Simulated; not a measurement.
The calculation's input:

```
crystal:
  lattice:
    - [1.6233040996, 0.9372150589, 5.2004882343]
    - [-1.6233040996, 0.9372150589, 5.2004882343]
    - [0.0, -1.8744301178, 5.2004882343]
  atoms:
    - { symbol: Co, position: [0.99948773, 0.99948773, 0.99948773] }
    - { symbol: Co, position: [0.49949059, 0.49949059, 0.49949059] }
    - { symbol: O, position: [0.37549553, 0.37549553, 0.37549553] }
    - { symbol: O, position: [0.8755255, 0.8755255, 0.8755255] }
basis:
  ecutwfc: 420
kpoints:
  mp_grid: { grid: [12, 12, 12] }
hamiltonian:
  xc: pbe
  hubbard: { sites: [{ species: Co, l: d, u_eff: 3.32 }] }
scf:
  occupations: { method: gaussian, width: 0.02 }
output:
  forces: true
  stress: true
  eigenvalues: true
  write_density: true
  write_potential: true
  elf: true
  volumetric_format: npy
```

Command:

```sh
dft run input.yaml --threads 1 --pin off --max-ram 2560MiB --backend cpu --events-out ev --progress --plain --runs-dir out
```

Space group R3m; a structure from a database of computed crystals, not necessarily the ambient phase; not relaxed (largest force 1.4 eV/Å); computed pressure about −15 GPa in this cell; computed without spin polarisation; the SCF solution may not be the lowest one; Hubbard U of 3.32 eV on Co d only.

Level of theory: DFT PBE+U, scalar-relativistic, plane waves, PAW.

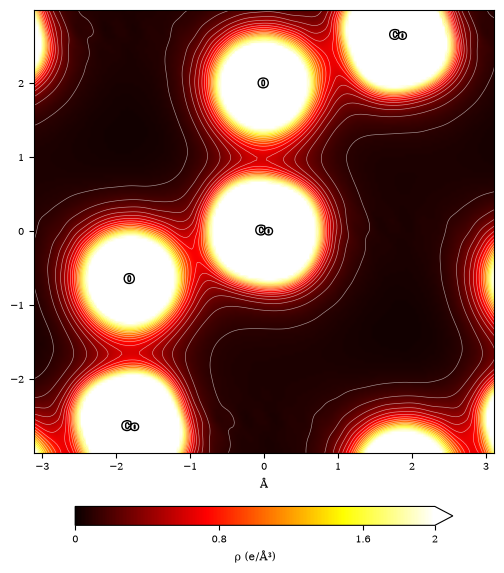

CoO. Valence charge density (pseudo) on the (101̄) plane of the calculation cell.

Core electrons are frozen (PAW), and the valence fields are smoothed inside the atomic spheres.

Q: What does the map show?

A:
- Atoms in the plane: Co and O.
- Co–O (1.93 Å): ρ at the midpoint is about 0.68 e/Å³.
- Co–O (1.99 Å): the density is about 0.62 e/Å³ at the midpoint.
- Between the atoms the lowest density in this plane is 0.03 e/Å³.

Timing: the PBE+U single point behind this (4 atoms in its input) took 3.2 min on one thread of Arm Neoverse V2, with a peak memory of 0.71 GiB. The host was shared, and the program was a development build.
